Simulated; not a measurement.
# Relaxation around C on the Ba site in BaO

C on the Ba site in BaO, a crystal with space group Fm3̄m: charge state +2, in a supercell of 54 atoms. The atoms were relaxed with r²SCAN.

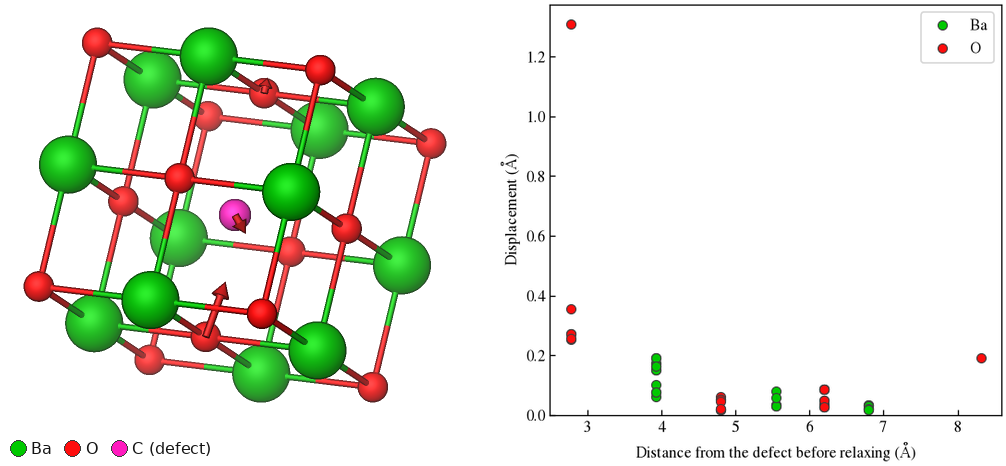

Left: the surroundings of the defect before relaxing, with arrows that show the displacements. Right: how far each other atom moves.

The nearest neighbours of the C atom are six O. Some of them move toward it and others away: O from 2.77 Å to 1.16–3.47 Å. One Ba from farther out comes as near as that, 3.55 Å away. C itself leaves the site's centre by 0.47 Å. The largest displacement of another atom is 1.31 Å; beyond 5.9 Å, half the shortest distance between a defect and its periodic image, no atom moves by more than 0.20 Å.

The run (relaxation of atoms, r2SCAN, Ba26CO27, 54 atoms, charge +2, k-mesh 1×1×1, cutoff 500 eV) took 13 min on 4 threads of Arm Neoverse V2, shared host.
